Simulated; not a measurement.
# Single-point calculation, with input and output: Mn₃Sn

The run: single-point calculation of Mn₃Sn (P6₃/mmc, 8 atoms in the cell). Method and program: DFT, PBE, plane waves, PAW, Ueff = 1 eV on Mn d, spin-polarised.

The structure derives from an entry of the Crystallography Open Database. Figures and captions count atoms from 1; the log counts them from 0 in places.

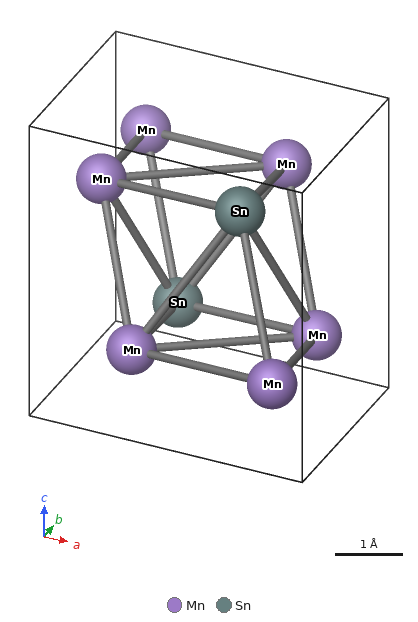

Fig. 1: The structure (ball-and-stick view of the cell of the calculation, seen slightly off an axis). Near neighbours in the crystal (not all of them lie inside the picture): Mn has 8 Mn at 2.75 to 2.92 Å and 4 Sn at 2.82 to 2.84 Å; Sn has 12 Mn at 2.82 to 2.84 Å.

### Key numbers

- outcome: converged
- space group (tolerance 0.01 Å): P6₃/mmc (194)
- electrons treated: 118
- free energy: −35436.0875 eV
- Fermi energy: 15.331 eV
- gap on the k-point mesh: none (metallic)
- net moment of the cell: 20.93 μB
- integrated absolute moment: 22.07 μB
- pressure: 3.74 GPa
- largest force (length of the vector): 0.126 eV/Å
- hardware: 2 threads of Intel Xeon @ 2.50GHz (Skylake/Cascade Lake), 32 GiB of memory available, shared host
- wall time: 46 s (CPU time 89 s)
- peak memory: 1.1 GiB

Settings chosen away from the usual ones: hamiltonian.hubbard set to {"sites": [{"species": "Mn", "l": "d", "u_eff": 1.0}], "double_counting": "fll"}; accuracy set to high. The electronic state found may not be the lowest one. The program warns: another magnetic order may lie lower.

### The input
```yaml
crystal:
  lattice:
    - [5.67, 0.0, 0.0]
    - [-2.835, 4.9103640395, 0.0]
    - [0.0, 0.0, 4.53]
  atoms:
    - { symbol: Mn, position: [0.8382984648, 0.6765969295, 0.25], spin: 3.24 }
    - { symbol: Mn, position: [0.1617015352, 0.8382984648, 0.75], spin: 3.24 }
    - { symbol: Mn, position: [0.3234030705, 0.1617015352, 0.25], spin: 3.24 }
    - { symbol: Mn, position: [0.1617015352, 0.3234030705, 0.75], spin: 3.24 }
    - { symbol: Mn, position: [0.8382984648, 0.1617015352, 0.25], spin: 3.24 }
    - { symbol: Mn, position: [0.6765969295, 0.8382984648, 0.75], spin: 3.24 }
    - { symbol: Sn, position: [0.3333333333, 0.6666666667, 0.25], spin: -0.14 }
    - { symbol: Sn, position: [0.6666666667, 0.3333333333, 0.75], spin: -0.14 }
basis:
  ecutwfc: 420
kpoints:
  mp_grid: { grid: [6, 6, 8] }
hamiltonian:
  xc: pbe
  hubbard: { sites: [{ species: Mn, l: d, u_eff: 1.0 }], double_counting: fll }
scf:
  occupations: { method: gaussian, width: 0.1 }
output:
  forces: true
  eigenvalues: true
  stress: true
magnetization:
  spin_polarized: true
accuracy: high
```

Command:
```bash
dft run input.yaml --threads 2 --pin off --max-ram 5120MiB --backend cpu --events-out ev --progress --plain --runs-dir out
```

### What the program printed
```
Mn: projections on atomic orbitals take those of the free atom [Ne] 3s2 3p6 3d5 4s2, of charge +0.00 (hamiltonian.pseudopotentials.projection_atoms); the dataset's partial waves leave at most 9.0e-7 of an orbital's norm unspanned inside its sphere
Sn: projections on atomic orbitals take those of the free atom [Kr] 4d10 5s2 5p2, of charge +0.00 (hamiltonian.pseudopotentials.projection_atoms); the dataset's partial waves leave at most 5.0e-6 of an orbital's norm unspanned inside its sphere
Engine: dft, x86_64-unknown-linux-gnu
Pseudopotentials: kind: paw
Pseudopotential: Mn, paw, valence charge 15, recommended cutoff 420 eV (normal), Mn.paw
Pseudopotential: Sn, paw, valence charge 14, recommended cutoff 420 eV (normal), Sn.paw
Functional definition: PBE
  parameter kappa = 0.804
  parameter beta = 0.06672455060314922
  exchange = pbe_x(kappa = kappa, mu = beta*pi^2/3)
  correlation = pbe_c(beta = beta)
Crystal: 8 atoms, lattice volume = 126.123 Å³
Basis set: ecut = 420 eV, 2451 PW (Γ), exchange–correlation on 90×90×72 points (8 copies of the dense FFT grid, shifted against one another)
Bands: 83, of which v1, the nominal top of the filled ones, is band 59 counted from 1 (58 counted from 0)
Symmetry: 24 space group operations
Space group: P63/mmc (ITA 194), of the structure as read, at distance tolerance 5.0e-5 Å
Magnetic group: BNS 194.263 (UNI 1493), of the structure as read, at distance tolerance 5.0e-5 Å
k-points: 35 of 288
Non-local potential: Mn, projectors of the file, l = 0: 3, l = 1: 2, l = 2: 3, l = 3: 1
Non-local potential: Sn, projectors of the file, l = 0: 2, l = 1: 2, l = 2: 2, l = 3: 2
PAW form: soft (Blöchl's): semilocal exchange-correlation on the pseudo side does not see the compensation charge
PAW one-centre angular grid: Mn, 590 points (default); XC on 64 Gauss nodes
PAW one-centre angular grid: Sn, 590 points (default); XC on 64 Gauss nodes
Initial density: superposition of atomic densities (chi_scale 0.1, normalization cell)
Starting moments: Σ|m| = 19.72 μB on 8 of 8 sites
Initial wavefunctions: pseudopotential atomic-orbital guess
Functional: x = pbe(κ = 0.804, μ = 0.2195149727645171), c = pbe(β = 0.06672455060314922)
SCF iter   1: F=—  HF=-35435.142983 eV  |F-HF|=—  |Δ(HF+E_count)|=         —  Δρ=4.19e-2 (↑4.19e-2 ↓2.11e-2)  dr2=4.36e0  dr2_m=7.03e-1  M=19.861 μB ∫|m|=20.490 μB  β_m=1.00  ethr=3.10e-3  ⟨swp⟩=5.7  Hψ=20627  notcnv=0  defer=102
preconditioner: auto → Kerker (q_TF=auto, 2.698 Å⁻¹)  [metal: Δε(μ)=0.033 eV  Ē_g=11.440 eV  σ=0.100 eV  W_gap=0.18  n_scr=44 (ndim 8)  ℏωp=27.7 eV  f_vac=0.000  D(μ)=5.54/eV (n_scr^D=46)]
spin=Collinear: Kerker preconditioning applied to the charge; magnetization (m = ρ↑ − ρ↓) channel mixes plain (no charge-response kernel on spin).
SCF iter   2: F=—  HF=-35435.567994 eV  |F-HF|=—  |Δ(HF+E_count)|=   4.25e-1  Δρ=1.58e-2 (↑1.58e-2 ↓1.09e-2)  dr2=1.73e0  dr2_m=5.81e-2  M=19.980 μB ∫|m|=20.986 μB  β_m=1.00  ethr=3.10e-3  ⟨swp⟩=2.5  Hψ=9478  notcnv=0  defer=598
SCF iter   3: F=—  HF=-35435.636001 eV  |F-HF|=—  |Δ(HF+E_count)|=   6.80e-2  Δρ=7.32e-3 (↑7.23e-3 ↓7.32e-3)  dr2=5.02e-1  dr2_m=1.28e-2  M=20.181 μB ∫|m|=21.282 μB  β_m=1.00  ethr=1.46e-3  ⟨swp⟩=2.0  Hψ=6839  notcnv=0  defer=598
SCF iter   4: F=—  HF=-35435.746258 eV  |F-HF|=—  |Δ(HF+E_count)|=   1.10e-1  Δρ=5.60e-3 (↑2.75e-3 ↓5.60e-3)  dr2=1.83e-2  dr2_m=1.80e-2  M=20.495 μB ∫|m|=21.592 μB  β_m=1.00  ethr=4.25e-4  ⟨swp⟩=2.2  Hψ=9463  notcnv=0  defer=582
SCF iter   5: F=—  HF=-35435.866092 eV  |F-HF|=—  |Δ(HF+E_count)|=   1.20e-1  Δρ=2.40e-3 (↑1.88e-3 ↓2.40e-3)  dr2=4.29e-3  dr2_m=4.18e-3  M=20.627 μB ∫|m|=21.733 μB  β_m=1.00  ethr=1.55e-5  ⟨swp⟩=2.0  Hψ=8624  notcnv=0  defer=582
SCF iter   6: F=—  HF=-35435.956753 eV  |F-HF|=—  |Δ(HF+E_count)|=   9.07e-2  Δρ=1.41e-3 (↑8.96e-4 ↓1.41e-3)  dr2=1.94e-3  dr2_m=1.00e-3  M=20.692 μB ∫|m|=21.805 μB  β_m=0.30  ethr=3.64e-6  ⟨swp⟩=2.0  Hψ=9387  notcnv=0  defer=582
Mixer restart at iter 6: flushing history
spin-set hold released at iteration 6 (site moments contracting): the magnetisation degrees of freedom join the quasi-Newton model from the next iteration; the mixer history was flushed
SCF iter   7: F=—  HF=-35436.019747 eV  |F-HF|=—  |Δ(HF+E_count)|=   6.30e-2  Δρ=1.60e-3 (↑1.60e-3 ↓1.55e-3)  dr2=7.90e-4  dr2_m=2.61e-3  M=20.740 μB ∫|m|=21.857 μB  β_m=0.65  ethr=1.64e-6  ⟨swp⟩=2.0  Hψ=9334  notcnv=0  defer=582
SCF iter   8: F=—  HF=-35436.087078 eV  |F-HF|=—  |Δ(HF+E_count)|=   6.73e-2  Δρ=1.63e-3 (↑6.05e-4 ↓1.63e-3)  dr2=1.44e-3  dr2_m=1.36e-3  M=20.887 μB ∫|m|=22.016 μB  β_m=0.73  ethr=6.70e-7  ⟨swp⟩=2.1  Hψ=10239  notcnv=0  defer=582
SCF iter   9: F=—  HF=-35436.087535 eV  |F-HF|=—  |Δ(HF+E_count)|=   4.57e-4  Δρ=1.30e-3 (↑1.30e-3 ↓4.12e-4)  dr2=8.68e-4  dr2_m=7.43e-4  M=20.909 μB ∫|m|=22.041 μB  β_m=0.80  ethr=6.70e-7  ⟨swp⟩=2.0  Hψ=9149  notcnv=0  defer=582
SCF iter  10: F=—  HF=-35436.087491 eV  |F-HF|=—  |Δ(HF+E_count)|=   4.45e-5  Δρ=4.07e-4 (↑4.07e-4 ↓2.27e-4)  dr2=7.79e-5  dr2_m=9.98e-5  M=20.919 μB ∫|m|=22.052 μB  β_m=0.84  ethr=6.70e-7  ⟨swp⟩=2.5  Hψ=8235  notcnv=0  defer=582
SCF iter  11: F=—  HF=-35436.087499 eV  |F-HF|=—  |Δ(HF+E_count)|=   7.95e-6  Δρ=6.45e-5 (↑6.45e-5 ↓6.41e-5)  dr2=5.46e-6  dr2_m=3.56e-6  M=20.925 μB ∫|m|=22.058 μB  β_m=0.92  ethr=6.60e-8  ⟨swp⟩=2.4  Hψ=8907  notcnv=0  defer=582
SCF iter  12: F=—  HF=-35436.087501 eV  |F-HF|=—  |Δ(HF+E_count)|=   2.12e-6  Δρ=1.87e-5 (↑1.50e-5 ↓1.87e-5)  dr2=1.01e-6  dr2_m=1.11e-7  M=20.926 μB ∫|m|=22.059 μB  β_m=0.96  ethr=4.63e-9  ⟨swp⟩=2.4  Hψ=7733  notcnv=0  defer=582
iter 13 met the thresholds in force, and the SCF goes on for the forces or the stress (scf.convergence.dr2_threshold)
SCF iter  13: F=-35436.087501 eV  HF=-35436.087501 eV  |F-HF|=1.53e-8  |Δ(HF+E_count)|=   1.12e-7  Δρ=3.75e-6 (↑3.16e-6 ↓3.75e-6)  dr2=3.90e-8  dr2_m=2.04e-9  M=20.926 μB ∫|m|=22.059 μB  β_m=0.98  ethr=8.47e-11  ⟨swp⟩=9.8  Hψ=31530  notcnv=0
SCF iter  14: F=—  HF=-35436.087501 eV  |F-HF|=—  |Δ(HF+E_count)|=   4.30e-9  Δρ=1.84e-6 (↑1.84e-6 ↓1.04e-6)  dr2=6.94e-9  dr2_m=4.17e-10  M=20.926 μB ∫|m|=22.060 μB  β_m=0.99  ethr=3.31e-11  ⟨swp⟩=2.1  Hψ=6986  notcnv=0
SCF iter  15: F=—  HF=-35436.087501 eV  |F-HF|=—  |Δ(HF+E_count)|=  8.80e-10  Δρ=4.62e-7 (↑4.62e-7 ↓3.48e-7)  dr2=6.83e-10  dr2_m=1.43e-11  M=20.926 μB ∫|m|=22.059 μB  β_m=1.00  ethr=5.88e-12  ⟨swp⟩=2.6  Hψ=8663  notcnv=0
SCF iter  16: F=-35436.087501 eV  HF=-35436.087501 eV  |F-HF|=6.55e-11  |Δ(HF+E_count)|=  6.55e-11  Δρ=1.61e-7 (↑1.61e-7 ↓7.30e-8)  dr2=5.85e-11  dr2_m=4.00e-12  M=20.926 μB ∫|m|=22.059 μB  ethr=1.00e-12  ⟨swp⟩=3.0  Hψ=17215  notcnv=0
SCF 1 converged in 16 iterations: F = -35436.087501 eV  dr2 = 5.85e-11
  greatest PAW one-centre occupation: 1.002 electrons in one spin orbital (limit 2), on the Mn atom at site 4 (counted from 0), in its partial waves of l = 1
```

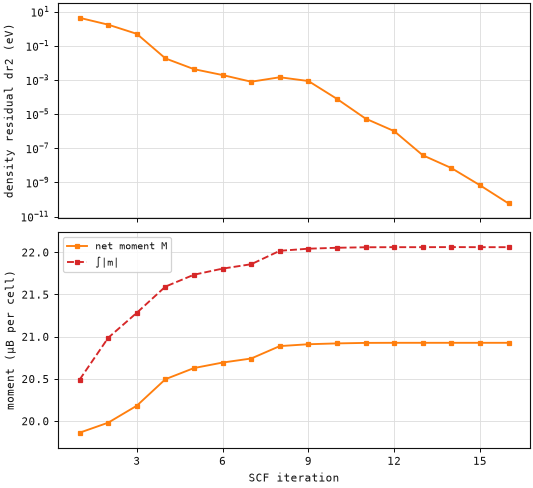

Fig. 2: Convergence of the self-consistent field: density residual dr2 and magnetic moment against the SCF iteration. The residual falls almost steadily, with no more than small rises. The net moment goes from 19.9 to 20.9 μB per cell.

```
WARN: an SCF from ferrimagnetic starting moments (-3.55, 3.55, 3.55, -3.55, 3.55, 3.55, -0.14, -0.14 Bohr magnetons, atom by atom) was not made, by what the run has read of turns of its moments that order reads lower: the deck asks for what bars it, or types moments that do (magnetization.spin_polarized, in the input reference, names some of the keys), or the run goes by scf.lower_state_search: light, the default, which as a rule tries one only behind a close that has lost an order of both signs, or on which an open d or half-filled 4f shell of a PAW file has lost a moment that was set nearer to Hund's than to what is left; or, under a Hubbard U, one that names an f shell that the input leaves bare beside given moments, or a larger moment for a shell of low spin that is given one. standard, with a start from the atoms, tries one behind each close (in a relaxation, ahead of its steps or at their end). To set out from that order, type those moments (crystal.atoms[].spin; where shells were raised to Hund's moment, beside crystal.symmetry.detect: false) under scf.lower_state_search: light. The bands of the close that named these starting moments, or of the one ahead of a search that led to it (under cold or Methfessel-Paxton smearing those of the Gaussian ahead of it) read a cost of -839.00 meV for the turn to them, carried on from a small turn (-839.00 by the pairs of d shells alone)
SCF converged after 16 iterations
Magnetization: 20.9262 μB (69.4631 up, 48.5369 down)
Absolute magnetization: 22.0707 μB (∫|ρ↑−ρ↓|, with the PAW one-centre terms)
Spin contamination: 0.5794 ħ² per cell (⟨S²⟩ above its minimum at these occupations)
Per-site moments (μB) at R_I (Å): [(3.4859562681813236, 1.1345990346614663), (3.4859562681813197, 1.1345990346614665), (3.4859562681813223, 1.1345990346614663), (3.485956268181323, 1.1345990346614667), (3.4859562681813214, 1.1345990346614665), (3.4859562681813223, 1.1345990346614665), (-0.1534411479155751, 1.1646315788959514), (-0.15344114791557503, 1.1646315788959514)]
Free energy (F): -35436.087501 eV
Harris-Foulkes:  -35436.087501 eV  (|F-HF|=6.55e-11)
Internal energy: -35436.062672 eV  (E = F + TS)
E sigma→0 (E₀):  -35436.075086 eV
Entropy (-TS):   -0.024829 eV (-3.104 meV/atom)
Fermi energy:    15.330852 eV
--- Per-component energies (eV) ---
  E_band       = -1427.320221
  E_kinetic    = 2198.960077
  E_local      = -12768.989815  (includes V_loc(G=0)·N_el)
  E_nonlocal   = 1425.946581
  E_hartree    = 5670.247073
  E_xc         = -1440.416067
  E_vxc        = -1056.943582  (∫ρ·V_xc dr)
  E_hubbard    = 3.282859  (on-site DFT+U / exact-exchange correction)
  E_vhub       = -10.803639  (the Hubbard potential's part of the band-sum identity)
  E_paw        = -16107.144781  (= ΣΔE_a)
  E_vpaw       = -2555.983104  (= ΣTr[D̂ρ^β])
  E_aug_tail   = -0.000058  (compensation charges beyond the density's cutoff)
  E_ewald      = -14417.948541
  E_smearing   = -0.024829  (= −TS)
  E_closure    = 0.000000  (closes the sum)
  Σ components = -35436.087501   (vs F -35436.087501, Δ=0.00e0)
--- Forces (eV/Å), atoms counted from 1 ---
  atom   1  Mn     0.00000000    -0.12613880     0.00000000
  atom   2  Mn     0.10923940    -0.06306940    -0.00000000
  atom   3  Mn     0.10923940     0.06306940     0.00000000
  atom   4  Mn    -0.00000000     0.12613880     0.00000000
  atom   5  Mn    -0.10923940     0.06306940     0.00000000
  atom   6  Mn    -0.10923940    -0.06306940     0.00000000
  atom   7  Sn     0.00000000    -0.00000000     0.00000000
  atom   8  Sn     0.00000000     0.00000000    -0.00000000
  max |Σ_I F_I| component: 1.97e-17 eV/Å
--- Stress (GPa, compression-positive) ---
        3.680851      -0.000000       0.000000
        0.000000       3.680851       0.000000
        0.000000       0.000000       3.868153
  P = ⅓ Tr σ = 3.7433 GPa (37.433 kbar)
--- Band table (eV; the first three rows and the last of 70) ---
  k-point 0 ↑: bands = ["-65.3380", "-65.3177", "-65.3177", "-65.3137", "-65.3044", "-65.3044", "-34.1870", "-34.1870", "-34.1646", "-34.1646", "-34.1453", "-34.1446", "-34.1301", "-34.0934", "-34.0883", "-34.0872", "-34.0872", "-34.0056", "-34.0056", "-33.9870", "-33.9870", "-33.9785", "-33.9785", "-33.9777", "-5.9504", "-5.9504", "-5.9494", "-5.9440", "-5.9440", "-5.9425", "-5.9425", "-5.9312", "-5.9112", "-5.9112", "4.7791", "7.5555", "10.6637", "10.8202", "10.8202", "10.9394", "11.0485", "11.0485", "11.1824", "11.4289", "11.4289", "11.7010", "11.7010", "12.1483", "12.3044", "12.3516", "12.5246", "12.5246", "12.7027", "12.7027", "12.9172", "13.2677", "13.2677", "13.3799", "13.3799", "13.4925", "13.4925", "13.5862", "13.5862", "14.1296", "14.1522", "14.2346", "14.2633", "14.5369", "14.9188", "14.9188", "15.7770", "15.7770", "17.2146", "18.7472", "20.2313", "20.2313", "20.5193", "21.1721", "21.1721", "21.4796", "23.0601", "23.0601", "23.6019"]
  k-point 1 ↑: bands = ["-65.3371", "-65.3172", "-65.3172", "-65.3146", "-65.3049", "-65.3049", "-34.1898", "-34.1898", "-34.1679", "-34.1679", "-34.1432", "-34.1418", "-34.1298", "-34.0913", "-34.0905", "-34.0804", "-34.0804", "-34.0062", "-34.0062", "-33.9867", "-33.9867", "-33.9830", "-33.9788", "-33.9788", "-5.9511", "-5.9511", "-5.9505", "-5.9505", "-5.9475", "-5.9354", "-5.9354", "-5.9307", "-5.9117", "-5.9117", "4.8895", "7.5003", "10.7386", "10.7591", "10.8835", "10.8835", "11.0360", "11.0360", "11.0538", "11.4674", "11.4674", "11.7188", "11.7188", "11.9791", "12.3629", "12.6365", "12.6543", "12.6543", "12.6740", "12.6740", "12.7502", "13.2532", "13.2532", "13.2907", "13.2907", "13.5501", "13.5501", "13.5689", "13.5689", "14.1000", "14.1113", "14.1627", "14.2586", "14.5384", "14.8190", "14.8190", "15.7064", "15.7064", "17.8411", "17.9078", "19.8759", "19.8759", "20.5665", "20.5665", "20.7861", "21.6671", "23.2887", "23.2887", "24.5044"]
  k-point 2 ↑: bands = ["-65.3343", "-65.3172", "-65.3160", "-65.3160", "-65.3065", "-65.3065", "-34.1947", "-34.1947", "-34.1763", "-34.1763", "-34.1371", "-34.1355", "-34.1290", "-34.0967", "-34.0836", "-34.0642", "-34.0642", "-34.0089", "-34.0089", "-33.9981", "-33.9858", "-33.9858", "-33.9797", "-33.9797", "-5.9558", "-5.9558", "-5.9531", "-5.9531", "-5.9426", "-5.9296", "-5.9283", "-5.9283", "-5.9132", "-5.9132", "5.2117", "7.3035", "10.3987", "10.4803", "11.0202", "11.0202", "11.0253", "11.0253", "11.1770", "11.5766", "11.5766", "11.7941", "11.7941", "11.9209", "12.3056", "12.5341", "12.6072", "12.6072", "12.9403", "12.9403", "13.1963", "13.1987", "13.1987", "13.2214", "13.2214", "13.5639", "13.5639", "13.5675", "13.5675", "13.8738", "13.9991", "14.1575", "14.2453", "14.5141", "14.5513", "14.5513", "15.4686", "15.4686", "16.9680", "18.5629", "19.2725", "19.2725", "19.6858", "19.6858", "20.5081", "23.5777", "23.8889", "23.8889", "25.4870"]
  k-point 34 ↓: bands = ["-61.5476", "-61.5476", "-61.5415", "-61.5415", "-61.5362", "-61.5362", "-30.4786", "-30.4786", "-30.4666", "-30.4666", "-30.4269", "-30.4269", "-30.3998", "-30.3998", "-30.3449", "-30.3449", "-30.3423", "-30.3423", "-30.3351", "-30.3351", "-30.3336", "-30.3336", "-30.2892", "-30.2892", "-5.9906", "-5.9906", "-5.9842", "-5.9842", "-5.9759", "-5.9759", "-5.9676", "-5.9676", "-5.9675", "-5.9675", "7.1418", "7.1418", "10.0071", "10.0071", "10.9951", "10.9951", "13.5911", "13.5911", "13.6916", "13.6916", "14.8863", "14.8863", "15.1901", "15.1901", "15.4914", "15.4914", "15.9381", "15.9381", "16.1655", "16.1655", "16.2876", "16.2876", "17.1183", "17.1183", "17.1769", "17.1769", "17.4526", "17.4526", "17.6754", "17.6754", "17.7651", "17.7651", "18.0549", "18.0549", "18.2140", "18.2140", "19.4257", "19.4257", "20.2307", "20.2307", "20.7730", "20.7730", "23.8264", "23.8264", "24.3504", "24.3504", "25.4469", "25.4469", "25.9837"]
Occupation matrices written to [file]
```

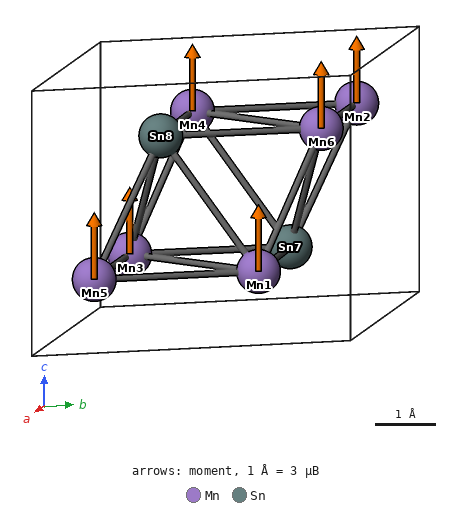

Fig. 3: Magnetic moments of the sites as orange arrows (ball-and-stick view of the cell of the calculation, seen slightly off an axis; atoms are numbered from 1 in the order of the input); small moments hardly show. The run is collinear, so the axis drawn is arbitrary. Site moments: all 6 Mn atoms (3.49 μB); Sn7, Sn8 (−0.15 μB). They are counted near the atoms and needn't add up to the moment of the cell.

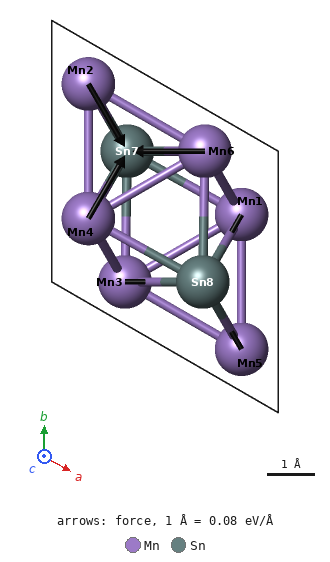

Fig. 4: Forces on the atoms as black arrows (ball-and-stick view of the cell of the calculation, along the c axis; atoms are numbered from 1 in the order of the input). The largest act on all 6 Mn atoms (0.13 eV/Å). The geometry is not a stationary point of this energy.
